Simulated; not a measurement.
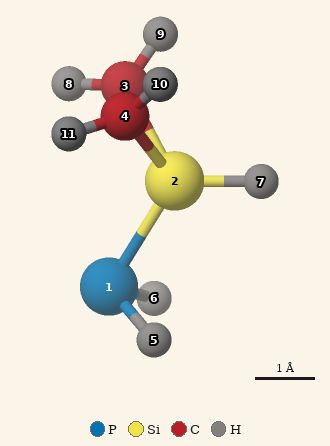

Fig. 1: The input geometry (ball-and-stick view, seen at an oblique angle; atoms are numbered from 1 in the order of the input).

# C$_{2}$H$_{7}$PSi: molecular dynamics (part 1 of 2)

The run: molecular dynamics of C$_{2}$H$_{7}$PSi, SMILES P[SiH]1CC1. Method and program: RKS BLYP-d4/def2-SVP.

The geometry comes from this level: PBE0-D4/def2-TZVP. Figures and captions count atoms from 1; the log counts them from 0 in places.

## Input
```yaml
crystal:
  periodic: [false, false, false]
  atoms:
    - {symbol: P, position_ang: [-1.799473, 1.156874, -0.734794]}
    - {symbol: Si, position_ang: [0.227675, 0.575807, -0.008317]}
    - {symbol: C, position_ang: [0.327068, -0.943495, 1.047526]}
    - {symbol: C, position_ang: [0.790044, -1.144768, -0.403774]}
    - {symbol: H, position_ang: [-1.322950, 1.978609, -1.791469]}
    - {symbol: H, position_ang: [-1.945980, 2.247838, 0.163648]}
    - {symbol: H, position_ang: [1.268220, 1.613042, 0.179532]}
    - {symbol: H, position_ang: [-0.589731, -1.446314, 1.336702]}
    - {symbol: H, position_ang: [1.095825, -0.996343, 1.811541]}
    - {symbol: H, position_ang: [1.849922, -1.323979, -0.552236]}
    - {symbol: H, position_ang: [0.164780, -1.774373, -1.027958]}
basis:
  gaussian: {orbitals: def2-SVP}
hamiltonian: {xc: {name: BLYP}, dispersion: d4}
md: {timestep: 0.5 fs, n_steps: 20, ensemble: nvt_langevin, temperature: 1500, initial_velocities: maxwell_boltzmann, friction: 0.01, seed: 24}
```

Hardware: 2 threads of Arm Neoverse V1, 23 GiB of memory available, shared host.

Launched with:
```bash
dft run in.yaml --threads 2 --pin off --events-out ev --progress --plain --max-ram 4352MiB
```

## What the program printed
```
Functional definition: BLYP
  name "BLYP"
  cite "Becke, Phys. Rev. A 38, 3098 (1988) doi:10.1103/PhysRevA.38.3098"
  cite "Lee, Yang & Parr, Phys. Rev. B 37, 785 (1988) doi:10.1103/PhysRevB.37.785"
  parameter beta = 0.0042
  parameter a = 0.04918
  parameter b = 0.132
  parameter c = 0.2533
  parameter d = 0.349
  exchange = b88_x(beta = beta)
  correlation = lyp_c(a = a, b = b, c = c, d = d)
1125 factors; their error is unknown
mean field evaluation 1: about -19331.9659 eV, gradient 6.8e1 eV
mean field evaluation 2: about -19263.9847 eV, gradient 1.5e2 eV
mean field evaluation 4: about -19344.4227 eV, gradient 9.4e0 eV
mean field evaluation 8: about -19344.7504 eV, gradient 1.6e-1 eV
mean field evaluation 16: about -19344.6888 eV, gradient 2.2e-4 eV
mean field -19344.68880303 eV, -710.9042012102 hartree, gradient 8.7e-6 eV, S^2 0.000000; 0 other end points of the search recorded, 0 dependent functions left out
the calculation of the forces begins
reference -19344.68913384 eV, -710.9042133674 hartree; 24, 24 occupied and 75, 75 virtual orbitals, 1125 factors
md step     0: t =     0.00 fs  T =  1363.6 K  F+E_penalty+E_count = -19345.22475325 eV  E_kin = 1.938900 eV  (29 SCF iters)
these checks for a lower state are left out or cut short: starts, cluster_reference, orbital_swaps, neighbouring_geometries, increment
1125 factors; their error is unknown
mean field -19344.64211454 eV, -710.9024854400 hartree, gradient 1.9e-5 eV, S^2 0.000000; 0 other end points of the search recorded, 0 dependent functions left out
[... from here on the field's lines of each further geometry are left out, up to the last ...]
md step     1: t =     0.50 fs  T =  1303.8 K  F+E_penalty+E_count = -19345.17753754 eV  E_kin = 1.853779 eV  (31 SCF iters, 3 dispersion substeps)
md step     2: t =     1.00 fs  T =  1189.7 K  F+E_penalty+E_count = -19345.08061909 eV  E_kin = 1.691638 eV  (31 SCF iters, 3 dispersion substeps)
md step     3: t =     1.50 fs  T =  1027.9 K  F+E_penalty+E_count = -19344.96627557 eV  E_kin = 1.461480 eV  (31 SCF iters, 3 dispersion substeps)
md step     4: t =     2.00 fs  T =   982.0 K  F+E_penalty+E_count = -19344.86936700 eV  E_kin = 1.396240 eV  (31 SCF iters, 3 dispersion substeps)
md step     5: t =     2.50 fs  T =   933.9 K  F+E_penalty+E_count = -19344.80315786 eV  E_kin = 1.327943 eV  (31 SCF iters, 3 dispersion substeps)
md step     6: t =     3.00 fs  T =   948.1 K  F+E_penalty+E_count = -19344.77251012 eV  E_kin = 1.348131 eV  (31 SCF iters, 3 dispersion substeps)
md step     7: t =     3.50 fs  T =   967.7 K  F+E_penalty+E_count = -19344.77145744 eV  E_kin = 1.375962 eV  (31 SCF iters, 3 dispersion substeps)
md step     8: t =     4.00 fs  T =   960.2 K  F+E_penalty+E_count = -19344.77943882 eV  E_kin = 1.365323 eV  (30 SCF iters, 3 dispersion substeps)
md step     9: t =     4.50 fs  T =   916.2 K  F+E_penalty+E_count = -19344.78129238 eV  E_kin = 1.302668 eV  (31 SCF iters, 3 dispersion substeps)
md step    10: t =     5.00 fs  T =   910.6 K  F+E_penalty+E_count = -19344.77315729 eV  E_kin = 1.294782 eV  (31 SCF iters, 3 dispersion substeps)
md step    11: t =     5.50 fs  T =   889.2 K  F+E_penalty+E_count = -19344.75376631 eV  E_kin = 1.264370 eV  (32 SCF iters, 3 dispersion substeps)
md step    12: t =     6.00 fs  T =   829.2 K  F+E_penalty+E_count = -19344.72555470 eV  E_kin = 1.179024 eV  (32 SCF iters, 3 dispersion substeps)
md step    13: t =     6.50 fs  T =   843.3 K  F+E_penalty+E_count = -19344.69118073 eV  E_kin = 1.199118 eV  (31 SCF iters, 3 dispersion substeps)
md step    14: t =     7.00 fs  T =   839.2 K  F+E_penalty+E_count = -19344.65090259 eV  E_kin = 1.193158 eV  (32 SCF iters, 3 dispersion substeps)
md step    15: t =     7.50 fs  T =   842.6 K  F+E_penalty+E_count = -19344.60880345 eV  E_kin = 1.198059 eV  (31 SCF iters, 3 dispersion substeps)
md step    16: t =     8.00 fs  T =   827.8 K  F+E_penalty+E_count = -19344.56719578 eV  E_kin = 1.176989 eV  (32 SCF iters, 3 dispersion substeps)
md step    17: t =     8.50 fs  T =   840.4 K  F+E_penalty+E_count = -19344.53203838 eV  E_kin = 1.194935 eV  (31 SCF iters, 3 dispersion substeps)
md step    18: t =     9.00 fs  T =   871.8 K  F+E_penalty+E_count = -19344.50491304 eV  E_kin = 1.239523 eV  (31 SCF iters, 3 dispersion substeps)
md step    19: t =     9.50 fs  T =   850.2 K  F+E_penalty+E_count = -19344.47684608 eV  E_kin = 1.208799 eV  (32 SCF iters, 3 dispersion substeps)
the calculation of the forces begins
reference -19343.92870050 eV, -710.8762679577 hartree; 24, 24 occupied and 75, 75 virtual orbitals, 1125 factors
1125 factors; their error is unknown
mean field evaluation 192: about -19343.9912 eV, gradient 1.5e-1 eV
mean field -19343.92836388 eV, -710.8762555869 hartree, gradient 2.9e-5 eV, S^2 0.000000; 1 other end points of the search recorded, 0 dependent functions left out
the calculation of the forces begins
reference -19343.92870050 eV, -710.8762679577 hartree; 24, 24 occupied and 75, 75 virtual orbitals, 1125 factors
md step    20: t =    10.00 fs  T =   792.6 K  F+E_penalty+E_count = -19344.44228260 eV  E_kin = 1.126986 eV  (31 SCF iters, 3 dispersion substeps)
```

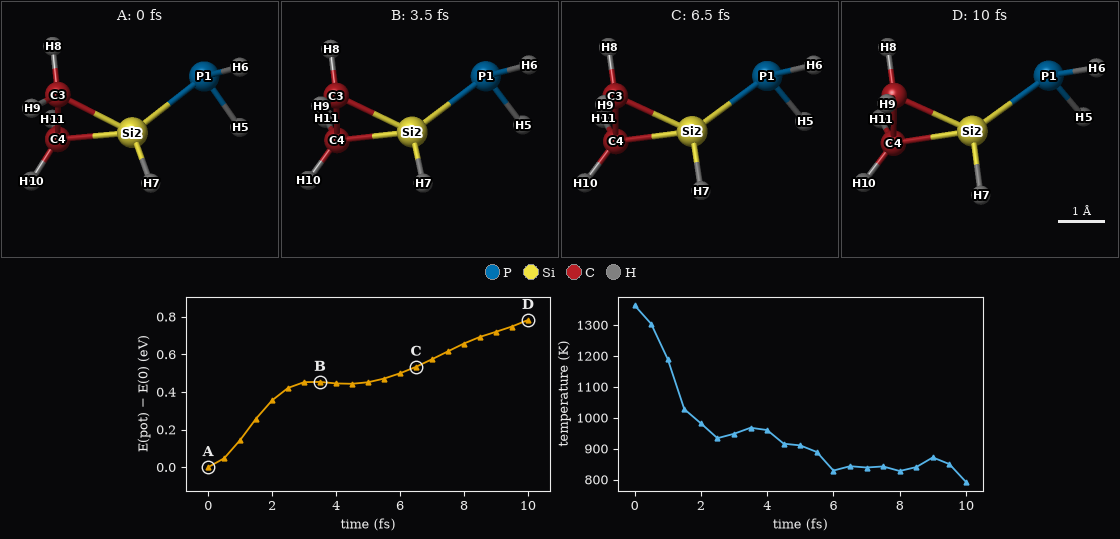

Fig. 2: Frames of the molecular dynamics (ball-and-stick, seen at a tilt) above the curves, on which the letters mark them. The trajectory kept here has 21 frames over 10 fs. The temperature starts at 1364 K, ranges from 793 to 1364 K and averages 849 K over the second half. The potential energy ends 0.782 eV above its first value. After an unweighted best fit of the last frame on the first, the root-mean-square displacement is 0.24 Å.

```
Total energy: -19344.44261923 eV, -710.8951541226 hartree
Atom 0 at    -1.829736     1.294142    -0.716244 Å, force    -0.544461    -1.259069    -0.090792 eV/Å
Atom 1 at     0.208756     0.523178    -0.026346 Å, force     1.775117     0.515062    -0.840622 eV/Å
Atom 2 at     0.355826    -1.031154     1.059525 Å, force    -2.299266    -0.054139    -1.492328 eV/Å
Atom 3 at     0.810224    -1.278715    -0.447642 Å, force     0.083690     0.999943     2.050882 eV/Å
Atom 4 at    -1.650804     1.862082    -1.999752 Å, force     0.438486     0.107790    -0.412447 eV/Å
Atom 5 at    -2.056931     2.543874    -0.112974 Å, force     0.358071     0.514903     0.548386 eV/Å
Atom 6 at     1.616303     1.367642    -0.028932 Å, force    -1.576970    -0.604304     0.191987 eV/Å
Atom 7 at    -0.624464    -1.581193     1.244015 Å, force     0.986271     0.694420     0.380568 eV/Å
Atom 8 at     0.936622    -0.706379     1.899802 Å, force     1.029528    -0.618619     0.811055 eV/Å
Atom 9 at     1.858936    -1.569468    -0.536634 Å, force     0.468109     0.326079    -0.454044 eV/Å
Atom 10 at     0.156636    -2.013496    -0.868961 Å, force    -0.718576    -0.622065    -0.692644 eV/Å
Dipole moment:    -0.009312     0.076438     0.047909 e Å
```

## Trajectory as extended XYZ (Å, eV, eV/Å), 21 frames, from step=0 to step=20
```
11
Properties=species:S:1:pos:R:3:forces:R:3 step=0 time_fs=0.0 energy=-19345.22475 temperature=1363.6
P    -1.7995    1.1569   -0.7348   -0.4900  -0.4435  -0.0951
Si    0.2277    0.5758   -0.0083    0.0414   0.7237  -0.0877
C     0.3271   -0.9435    1.0475    0.0098  -0.1235   0.0680
C     0.7900   -1.1448   -0.4038    0.0366  -0.1350  -0.0177
H    -1.3230    1.9786   -1.7915    0.1178   0.2459  -0.2989
H    -1.9460    2.2478    0.1636   -0.0547   0.3207   0.2410
H     1.2682    1.6130    0.1795    0.1830   0.1611   0.0363
H    -0.5897   -1.4463    1.3367   -0.5123  -0.2700   0.1920
H     1.0958   -0.9963    1.8115    0.4085  -0.0256   0.4553
H     1.8499   -1.3240   -0.5522    0.5916  -0.1049  -0.1179
H     0.1648   -1.7744   -1.0280   -0.3317  -0.3488  -0.3752
11
Properties=species:S:1:pos:R:3:forces:R:3 step=1 time_fs=0.5 energy=-19345.17754 temperature=1303.8
P    -1.8004    1.1638   -0.7341   -0.5029  -0.1332   0.1023
Si    0.2281    0.5731   -0.0075   -0.4730   0.2511  -0.2430
C     0.3315   -0.9491    1.0469    0.0793   0.2440  -0.4627
C     0.7908   -1.1485   -0.4049   -0.4166  -0.3194  -0.1014
H    -1.3374    1.9812   -1.8052    0.1126   0.2008  -0.2282
H    -1.9599    2.2774    0.1671    0.0228   0.0024  -0.0119
H     1.2640    1.5669    0.1625    0.6589   0.6549   0.1304
H    -0.5729   -1.4450    1.3216   -1.0613  -0.5564   0.3979
H     1.0781   -0.9662    1.8154    0.7965  -0.1067   0.7689
H     1.8401   -1.3355   -0.5467    0.9686  -0.1115  -0.1950
H     0.1688   -1.7991   -1.0280   -0.1848  -0.1259  -0.1572
11
Properties=species:S:1:pos:R:3:forces:R:3 step=2 time_fs=1.0 energy=-19345.08062 temperature=1189.7
P    -1.8012    1.1705   -0.7336   -0.5234   0.1713   0.2811
Si    0.2284    0.5706   -0.0071   -1.0123  -0.2279  -0.3782
C     0.3361   -0.9547    1.0465    0.1649   0.5704  -0.9445
C     0.7913   -1.1520   -0.4065   -0.7576  -0.5311  -0.1815
H    -1.3527    1.9826   -1.8201    0.1076   0.1552  -0.1512
H    -1.9734    2.3078    0.1712    0.1023  -0.3061  -0.2523
H     1.2621    1.5232    0.1462    1.1677   1.1485   0.2133
H    -0.5588   -1.4441    1.3074   -1.5695  -0.8214   0.5792
H     1.0608   -0.9379    1.8210    1.1280  -0.1572   1.0463
H     1.8335   -1.3475   -0.5418    1.2225  -0.1066  -0.2604
H     0.1704   -1.8242   -1.0263   -0.0301   0.1050   0.0484
11
Properties=species:S:1:pos:R:3:forces:R:3 step=3 time_fs=1.5 energy=-19344.96628 temperature=1027.9
P    -1.8023    1.1767   -0.7330   -0.5568   0.4295   0.4660
Si    0.2286    0.5680   -0.0069   -1.5115  -0.6424  -0.4890
C     0.3404   -0.9598    1.0463    0.2162   0.7847  -1.2571
C     0.7917   -1.1557   -0.4089   -0.9991  -0.7313  -0.2185
H    -1.3683    1.9815   -1.8332    0.1172   0.1364  -0.1134
H    -1.9858    2.3390    0.1740    0.1783  -0.5909  -0.4618
H     1.2636    1.4847    0.1306    1.6330   1.5691   0.2748
H    -0.5487   -1.4469    1.2957   -1.8993  -0.9883   0.6993
H     1.0458   -0.9108    1.8290    1.3276  -0.1895   1.2042
H     1.8297   -1.3588   -0.5362    1.3779  -0.0969  -0.3212
H     0.1701   -1.8491   -1.0224    0.1166   0.3196   0.2166
11
Properties=species:S:1:pos:R:3:forces:R:3 step=4 time_fs=2.0 energy=-19344.86937 temperature=982.0
P    -1.8037    1.1827   -0.7321   -0.5756   0.6370   0.5929
Si    0.2288    0.5654   -0.0070   -1.9238  -0.9465  -0.5779
C     0.3444   -0.9649    1.0457    0.2547   0.8894  -1.3075
C     0.7922   -1.1594   -0.4119   -1.0561  -0.9282  -0.2436
H    -1.3834    1.9799   -1.8459    0.1225   0.1143  -0.0705
H    -1.9971    2.3680    0.1753    0.2451  -0.8186  -0.6202
H     1.2689    1.4517    0.1159    2.0039   1.8800   0.3136
H    -0.5423   -1.4539    1.2865   -2.0143  -1.0416   0.7601
H     1.0349   -0.8823    1.8399    1.3351  -0.2293   1.1645
H     1.8301   -1.3707   -0.5314    1.3639  -0.0629  -0.3635
H     0.1692   -1.8718   -1.0185    0.2445   0.5063   0.3522
11
Properties=species:S:1:pos:R:3:forces:R:3 step=5 time_fs=2.5 energy=-19344.80316 temperature=933.9
P    -1.8053    1.1892   -0.7312   -0.5869   0.8073   0.6772
Si    0.2288    0.5626   -0.0071   -2.1920  -1.1040  -0.6439
C     0.3486   -0.9696    1.0447    0.2434   0.9027  -1.1142
C     0.7924   -1.1633   -0.4147   -0.9350  -1.1209  -0.2691
H    -1.3981    1.9790   -1.8586    0.1246   0.0888  -0.0177
H    -2.0079    2.3946    0.1766    0.3063  -1.0048  -0.7466
H     1.2788    1.4240    0.1014    2.2333   2.0533   0.3275
H    -0.5395   -1.4633    1.2805   -1.9241  -0.9848   0.7678
H     1.0276   -0.8530    1.8531    1.1905  -0.2937   0.9517
H     1.8339   -1.3842   -0.5273    1.1977   0.0004  -0.3883
H     0.1681   -1.8917   -1.0147    0.3421   0.6557   0.4555
11
Properties=species:S:1:pos:R:3:forces:R:3 step=6 time_fs=3.0 energy=-19344.77251 temperature=948.1
P    -1.8071    1.1962   -0.7304   -0.5963   0.9184   0.7347
Si    0.2284    0.5594   -0.0073   -2.2596  -1.0883  -0.6837
C     0.3528   -0.9739    1.0436    0.1397   0.8406  -0.7648
C     0.7928   -1.1675   -0.4175   -0.7297  -1.2800  -0.2594
H    -1.4134    1.9785   -1.8702    0.1332   0.0718   0.0210
H    -2.0188    2.4182    0.1756    0.3595  -1.1408  -0.8307
H     1.2948    1.4009    0.0871    2.2683   2.0602   0.3159
H    -0.5403   -1.4749    1.2758   -1.6591  -0.8300   0.7290
H     1.0223   -0.8267    1.8683    0.9670  -0.3833   0.6394
H     1.8398   -1.3978   -0.5225    0.9672   0.0744  -0.4112
H     0.1669   -1.9094   -1.0082    0.4098   0.7570   0.5099
```

Cost: the run behind this (11 atoms in its input) took 38 s on 2 threads of Arm Neoverse V1. The machine was shared, so the time is rough. The program was a development build.
